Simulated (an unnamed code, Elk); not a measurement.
## InF (model structure): what the settings do to the optical spectrum

How far do the settings move the optical read-outs of InF (model structure)? The structure is a model built here, which may or may not match a known phase. It was built so: All Cl replaced by F and Tl replaced by In in the Cmcm structure of TlCl. The cell is first relaxed with the unnamed code.

Main program and level: Elk 11.2.3 (patched build); DFT, PBEsol, all-electron APW+lo, Dirac cores, scalar-relativistic bands, independent-particle optical response without local fields.

## (1) The starting structure

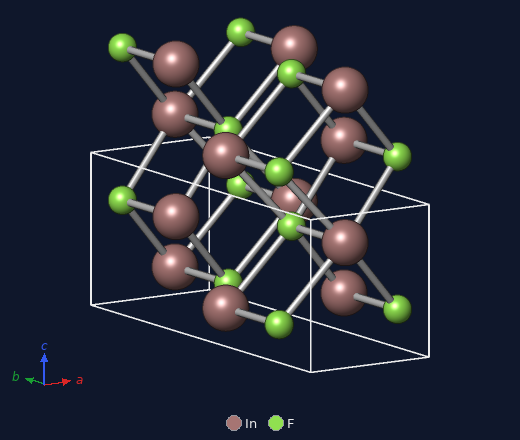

The starting structure, seen from a free direction (indium brown, fluorine green). 1×1×2 cells are drawn. This picture shows the conventional cell, with its axes. Some periodic images of atoms are drawn too.

## (2) Relaxation

Spectra hang on bond lengths, so the cell is first brought to its minimum.

This step: DFT, PBEsol, plane-wave PAW, default files, scalar-relativistic, relaxation (unnamed code).

input.yaml reads:

```yaml
crystal:
  lattice:
    - [1.76215888, -5.04220746, 0.0]
    - [1.76215888, 5.04220746, 0.0]
    - [0.0, 0.0, 3.89205927]
  atoms:
    - { symbol: In, position: [0.61314502, 0.38685498, 0.25] }
    - { symbol: In, position: [0.38685498, 0.61314502, 0.75] }
    - { symbol: F, position: [0.14349561, 0.85650439, 0.75] }
    - { symbol: F, position: [0.85650439, 0.14349561, 0.25] }
kpoints:
  mp_grid: { grid: [7, 7, 6] }
scf:
  occupations: { method: fermi_dirac, width: 0.05 }
hamiltonian:
  xc: pbesol
output:
  forces: true
  stress: true
  write_density: true
  write_potential: true
  elf: true
  volumetric_format: npy
relax:
  f_tol: 0.02
  max_steps: 50
  cell: {}
```

Started as:

```bash
$ dft run input.yaml --threads 2 --pin off --max-ram 5120MiB --backend cpu --events-out ev --progress --plain --runs-dir out
```

Numbers of over 12 decimals in the logs are rounded to 6 here.

Output:

```text
Engine: dft, aarch64-unknown-linux-gnu
Pseudopotentials: kind: paw
Pseudopotential: In, paw, valence charge 13, recommended cutoff 420 eV (normal), In.paw
Pseudopotential: F, paw, valence charge 7, recommended cutoff 420 eV (normal), F.paw
Functional definition: PBEsol
  exchange = pbesol_x
  correlation = pbesol_c
Crystal: 4 atoms, lattice volume = 69.163 Å³
[...]
cell:  # Å, volume = 73.5947 Å³
    - [1.592620, -5.843866, 0]
    - [1.592620, 5.843866, 0]
    - [0, 0, 3.953701]
  atoms:
    - { symbol: In, position: [0.618460, 0.381540, 0.250000] }
    - { symbol: In, position: [0.381540, 0.618460, 0.750000] }
    - { symbol: F, position: [0.187490, 0.812510, 0.750000] }
    - { symbol: F, position: [0.812510, 0.187490, 0.250000] }
[key lines of the parts left out:]
SCF converged after 6 iterations
Free energy (F): -12652.405559 eV
Fermi energy:    8.098493 eV
P = ⅓ Tr σ = 0.0141 GPa (0.141 kbar)
```

It took 49 s on 2 threads of Arm Neoverse V2, shared host; peak memory 0.43 GiB; 96 s of CPU time.

Relaxation path:

```
step  energy less that of the first step (eV)  largest force component (eV/Å)  pressure (GPa)  volume (Å³)
   1                                   0.0000                          0.4912            4.21        69.16
   2                                  -0.1886                          0.3710           -0.01        75.18
   3                                  -0.2762                          0.3689           -2.28        77.56
   4                                  -0.3258                          0.2199           -0.85        76.35
   5                                  -0.3571                          0.1500           -0.21        74.34
   6                                  -0.3884                          0.0716           -0.17        71.54
   7                                  -0.3965                          0.0357           -0.40        71.26
   8                                  -0.3998                          0.0109            0.21        70.12
   9                                  -0.3992                          0.0019            0.02        70.55
 10*                                  -0.4379                          0.0020            0.77        70.55
  11                                  -0.4447                          0.0067            0.00        72.46
  12                                  -0.4447                          0.0481           -0.14        72.62
  13                                  -0.4441                          0.0455            0.17        72.89
  14                                  -0.4447                          0.0030            0.00        72.81
 15*                                  -0.4534                          0.0023            0.07        72.81
  16                                  -0.4532                          0.0067            0.07        73.12
  17                                  -0.4527                          0.0013            0.00        73.39
 18*                                  -0.4543                          0.0017            0.01        73.39
  19                                  -0.4539                          0.0001            0.01        73.59
 20*                                  -0.4545                          0.0001            0.01        73.59
```

Relaxation steps marked * repeat the geometry before them on a plane-wave basis chosen anew for their cell, so energy and pressure can jump there.

Forces are held to the 8 operations that the run works with; a distortion that breaks them can't arise in this run.

```
     cell as run  before   after   change
           a (Å)   5.341   6.057  +13.4 %
           b (Å)   5.341   6.057  +13.4 %
           c (Å)   3.892   3.954   +1.6 %
           γ (°)  141.47  149.51   +5.7 %
volume (Å³/atom)   17.29   18.40   +6.4 %
```

The atoms that moved most (Å, as changes of fractional coordinates times the final cell):

```
atom     dx      dy     dz  length
  F4  0.000   0.514  0.000   0.514
  F3  0.000  -0.514  0.000   0.514
 In2  0.000   0.062  0.000   0.062
 In1  0.000  -0.062  0.000   0.062
```

The relaxed structure:

```xyz
4
Lattice="1.5926 -5.8439 0.0000 1.5926 5.8439 0.0000 0.0000 0.0000 3.9537" Properties=species:S:1:pos:R:3 pbc="T T T"
In    1.5926   -1.3845    0.9884
In    1.5926    1.3845    2.9653
F     1.5926    3.6525    2.9653
F     1.5926   -3.6525    0.9884
```

The relaxation ends with a largest force component of 9.9e-5 eV/Å and a pressure of 0.01 GPa.

## (3) Ground state

First the ground state: is it a metal or has it a gap?

This step: DFT, PBEsol, all-electron APW+lo, Dirac cores, scalar-relativistic bands, ground state (Elk 11.2.3 (patched build)).

elk.in reads:

```
tasks
  0
  120

xctype
  22

nempty
  14

lorbcnd
  .true.

rgkmax
  7.0

swidth
  0.0018375

maxscl
  100

epsengy
  1e-05

sppath
  './'

avec
  3.009615565988 -11.043307096177 0.000000000000
  3.009615565988 11.043307096177 0.000000000000
  0.000000000000 0.000000000000 7.471412159933

atoms
  2
  'In.in'
  2
  0.618460344200 0.381539655800 0.250000000000   0.000 0.000 0.000
  0.381539655800 0.618460344200 0.750000000000   0.000 0.000 0.000
  'F.in'
  2
  0.187489724300 0.812510275700 0.750000000000   0.000 0.000 0.000
  0.812510275700 0.187489724300 0.250000000000   0.000 0.000 0.000

ngridk
  7 7 5

vkloff
  0.0500 0.1500 0.2500
```

Started as:

```bash
$ OMP_NUM_THREADS=2 elk
```

Output:

```text
┌─────────────────────────┐
│ Elk code version 11.2.3 │
└─────────────────────────┘

All units are atomic (Hartree, Bohr, etc.)

┌─────────────────────────────────────────────────┐
│ Ground-state run starting from atomic densities │
└─────────────────────────────────────────────────┘

Lattice vectors :
   3.009615566      -11.04330710       0.000000000
   3.009615566       11.04330710       0.000000000
   0.000000000       0.000000000       7.471412160

Reciprocal lattice vectors :
   1.043851809     -0.2844793345       0.000000000
[...]
muffin-tins (core leakage)
  species : 1 (In)
[...]
species : 2 (F)
   atom 1                    :    8.699017640     ( -0.2886756403E-06)
   atom 2                    :    8.699017640     ( -0.2886756403E-06)
 total in muffin-tins        :    111.0261172
 total calculated charge     :    115.9992182
 total charge                :    116.0000000
 error                       :   0.7817736816E-03

┌──────────────────────────────┐
│ Self-consistent loop stopped │
└──────────────────────────────┘

Warning : core states of species 1 leak from the muffin-tin :   0.4115450597E-03

Wrote STATE.OUT
[key lines of the parts left out:]
total energy                :     -11960.447595973
```

Read-outs, printed or worked out from the files:

- total energy: -11960 Ha
- Fermi energy: 4.344 eV
- DOS at the Fermi level: 0.2157 states/eV/cell

There are states at the Fermi level within the smearing, so the occupations stay smeared and the carriers get a Drude term.

## (4) Independent particles

With the density converged, the vertical transitions are summed over the zone.

This step: DFT, PBEsol, all-electron APW+lo, Dirac cores, scalar-relativistic bands, independent-particle optical response without local fields (Elk 11.2.3 (patched build)).

elk.in, as its differences from that of step 3:

```diff
@@ -1,4 +1,11 @@
 tasks
-  0
-  120
+  121
+
+optcomp
+  1 1
+  2 2
+  3 3
+
+intraband
+  .true.
 
@@ -17,9 +24,7 @@
 swidth
-  0.0018375
+  0.0110248
 
-maxscl
-  100
-
-epsengy
-  1e-05
+wplot
+  400 100 0
+  0.0 0.73499
```

Started as:

```bash
$ OMP_NUM_THREADS=2 elk
```

Output:

```text
┌─────────────────────────────────┐
│ Elk code version 11.2.3 started │
└─────────────────────────────────┘

Info(readinput): the functional depends on the density's gradient
 muffin-tin radial points multiplied by    2.00000
 (not where nrmtscf is given)

┌────────────────────┐
│ Current task : 121 │
└────────────────────┘
Info(checkmt): changed muffin-tin radius of species 1 (In) from   2.6000 to   2.3942
Info(checkmt): changed muffin-tin radius of species 2 (F) from   2.0000 to   1.8417

Info(findsymcrys): atomic basis shift (lattice) :
  0.5000000000       0.000000000       0.000000000
See GEOMETRY.OUT for new atomic positions

Info(dielectric):
 dielectric tensor written to EPSILON_ij.OUT
 optical conductivity written to SIGMA_ij.OUT
 plasma frequency written to PLASMA_ij.OUT
 for components
  i = 1, j = 1
  i = 2, j = 2
  i = 3, j = 3

┌──────────────────┐
│ Elk code stopped │
└──────────────────┘
```

This step gave:

- Drude plasma energy, first axis: 4.329 eV

The Im ε has structure finer than the step of the table below, so its rows give means over 1 eV, whole bins alone (the curve runs from 0.300 to 20.0 eV). Peaks (eV: height): E ∥ x 2.7: 12.0; E ∥ y 4.5: 10.7; E ∥ z 3.9: 10.5.

Sum at mesh points, not converged in k. Im ε against photon energy; means over each step:

```
photon energy (eV)  E ∥ x  E ∥ y  E ∥ z
                 1   33.3   3.46   5.59
                 2   9.28   2.34   2.53
                 3   9.23   5.02   6.97
                 4   3.30   9.10   9.35
                 5   1.86   8.25   5.46
                 6   1.90   3.23   3.16
                 7   2.02   2.01   2.19
                 8   1.54   2.02   1.60
                 9   1.59   1.64   1.70
                10   1.40   1.14   1.46
                11   1.03  0.785  0.940
                12  0.957  0.845  0.886
                13  0.737  0.881  0.778
                14  0.701  0.658  0.656
                15  0.914  0.598  0.580
                16   1.03  0.738  0.689
                17  0.806  0.910  0.769
                18  0.712  0.817  0.748
                19  0.628  0.622  0.724
```

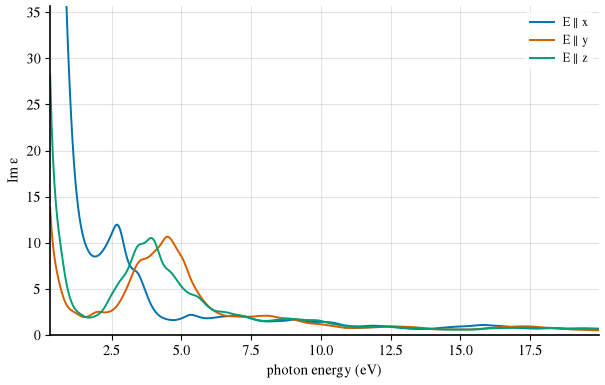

Im ε, plotted against photon energy.

## (5) Broadening, 0.5 eV

In Elk the same width broadens the lines, damps the carriers and smears the Fermi surface, so the Drude weight can move with it.

elk.in, as its differences from that of step 4:

```diff
@@ -24,3 +24,3 @@
 swidth
-  0.0110248
+  0.0183747
```

Started as:

```bash
$ OMP_NUM_THREADS=2 elk
```

Output:

```text
┌─────────────────────────────────┐
│ Elk code version 11.2.3 started │
└─────────────────────────────────┘

Info(readinput): the functional depends on the density's gradient
 muffin-tin radial points multiplied by    2.00000
 (not where nrmtscf is given)

┌────────────────────┐
│ Current task : 121 │
└────────────────────┘
Info(checkmt): changed muffin-tin radius of species 1 (In) from   2.6000 to   2.3942
Info(checkmt): changed muffin-tin radius of species 2 (F) from   2.0000 to   1.8417

Info(findsymcrys): atomic basis shift (lattice) :
  0.5000000000       0.000000000       0.000000000
See GEOMETRY.OUT for new atomic positions

Info(dielectric):
 dielectric tensor written to EPSILON_ij.OUT
 optical conductivity written to SIGMA_ij.OUT
 plasma frequency written to PLASMA_ij.OUT
 for components
  i = 1, j = 1
  i = 2, j = 2
  i = 3, j = 3

┌──────────────────┐
│ Elk code stopped │
└──────────────────┘
```

Numbers from this step:

* Drude plasma energy, first axis: 4.711 eV

The Im ε, E ∥ x has structure finer than the step of the table below, so its rows give means over 1 eV, whole bins alone (the curve runs from 0.300 to 20.0 eV). Peaks (eV: height): base run 2.7: 12.0.

The runs together, line E ∥ x. Table of Im ε, E ∥ x by photon energy; means over each step:

```
photon energy (eV)  base run  broadening, 0.5 eV
                 1      33.3                33.1
                 2      9.28                10.4
                 3      9.23                8.43
                 4      3.30                3.74
                 5      1.86                2.13
                 6      1.90                2.00
                 7      2.02                1.97
                 8      1.54                1.61
                 9      1.59                1.56
                10      1.40                1.38
                11      1.03                1.07
                12     0.957               0.955
                13     0.737               0.777
                14     0.701               0.743
                15     0.914               0.901
                16      1.03               0.979
                17     0.806               0.811
                18     0.712               0.712
                19     0.628               0.640
```

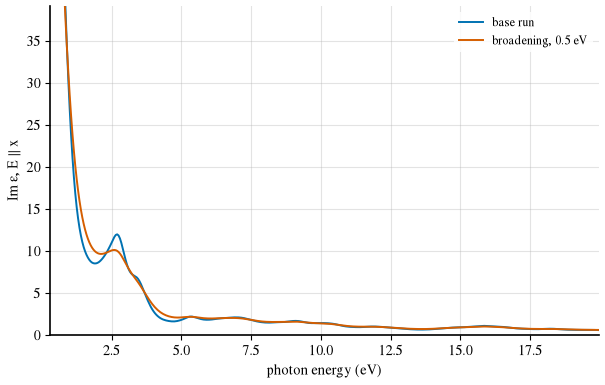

Im ε, E ∥ x against photon energy.

The Drude plasma energy along the first axis goes from 4.33 to 4.71 eV.

## (6) A changed input

In this try the input is made faulty on purpose, to show what that does.

elk.in, as its differences from that of step 5:

```diff
@@ -24,3 +24,3 @@
 swidth
-  0.0183747
+  0.0110248
```

Started as:

```bash
$ OMP_NUM_THREADS=2 elk
```

Output:

```text
Fortran runtime error: Non-existing record number

[backtrace left out]

┌─────────────────────────────────┐
│ Elk code version 11.2.3 started │
└─────────────────────────────────┘

Info(readinput): the functional depends on the density's gradient
 muffin-tin radial points multiplied by    2.00000
 (not where nrmtscf is given)

┌────────────────────┐
│ Current task : 121 │
└────────────────────┘
Info(checkmt): changed muffin-tin radius of species 1 (In) from   2.6000 to   2.3942
Info(checkmt): changed muffin-tin radius of species 2 (F) from   2.0000 to   1.8417

Info(findsymcrys): atomic basis shift (lattice) :
  0.5000000000       0.000000000       0.000000000
See GEOMETRY.OUT for new atomic positions
```

The run ended with an error.

The fault put into the input: PMAT.OUT, the file of momentum matrix elements, had been removed before this run.

The base run's input doesn't have this fault.

(Part 1 of 2 ends here.)

[Machine, clock and banner lines and Python warnings are left out of the logs.]

[Logs are printed without paths, hosts, clocks, repeated set-up lines and the standing remarks that a program may print on its own settings, such as how far it seeks lower states.]

[Hosts, paths, dates, database ids (printed as entryN), source tags and the programs' standing remarks are cut or masked in the printed files.]
